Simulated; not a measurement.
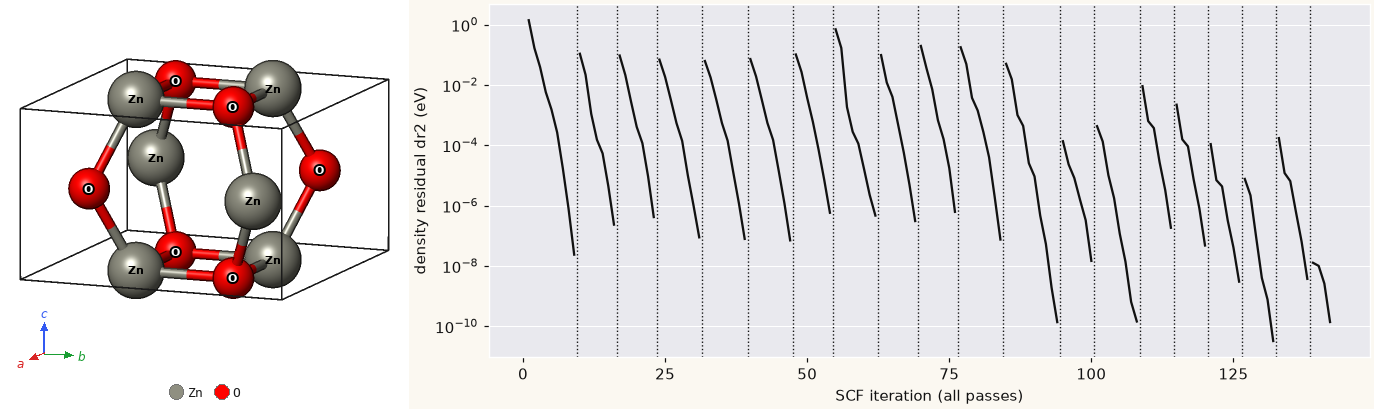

Beside the plot: the structure in its conventional cell.

The plot shows the SCF iterations of a calculation: density residual dr2. Each stretch between dotted lines is the SCF of one geometry step of a relaxation. The starting density is a sum of atomic densities corrected by a trained network. Passes 14, 18 and 20 re-solve the same geometry on a plane-wave basis chosen afresh for the new cell.

ZnO (8 atoms in the cell), run with an electronic-structure code.

```
crystal:
  lattice:
    - [5.2790869452, 0.0, 0.0]
    - [0.0, 5.2790869452, 0.0]
    - [0.0, 0.0, 3.2567761933]
  atoms:
    - { symbol: Zn, position: [0.1859058691, 0.1859058691, 0.5] }
    - { symbol: Zn, position: [0.8140941309, 0.8140941309, 0.5] }
    - { symbol: Zn, position: [0.6859058691, 0.3140941309, 0.0] }
    - { symbol: Zn, position: [0.3140941309, 0.6859058691, 0.0] }
    - { symbol: O, position: [0.813321527, 0.186678473, 0.5] }
    - { symbol: O, position: [0.186678473, 0.813321527, 0.5] }
    - { symbol: O, position: [0.686678473, 0.686678473, 0.0] }
    - { symbol: O, position: [0.313321527, 0.313321527, 0.0] }
basis:
  ecutwfc: 420
kpoints:
  mp_grid: { grid: [1, 1, 1] }
hamiltonian:
  xc: pbe
scf:
  occupations: { method: gaussian, width: 0.02 }
  max_iter: 50
output:
  forces: true
  eigenvalues: true
  stress: true
relax:
  adjacent_minimum: "off"
  f_tol: 0.01
  max_steps: 30
  cell: { stress_tol: 0.1, fix: [volume] }
```

Command:
```bash
dft run input.yaml --threads 1 --pin off --max-ram 2560MiB --backend cpu --events-out ev --progress --plain --runs-dir out
```

### Did the calculation converge?

It converged, after 142 iterations in all. There are 20 passes, of 4 to 10 iterations. In pass 12, the residual falls at every step. The relaxation met its thresholds.

### Is anything amiss with this input?

The input holds a fault (one k-point for a small cell). The SCF closed all the same, which doesn't make the results meaningful for the real system.

The run behind this (8 atoms in its input) took 15 s of wall time on one thread of Arm Neoverse V1, with a peak memory of 0.29 GiB. The host was shared with other jobs. The program was a development build.
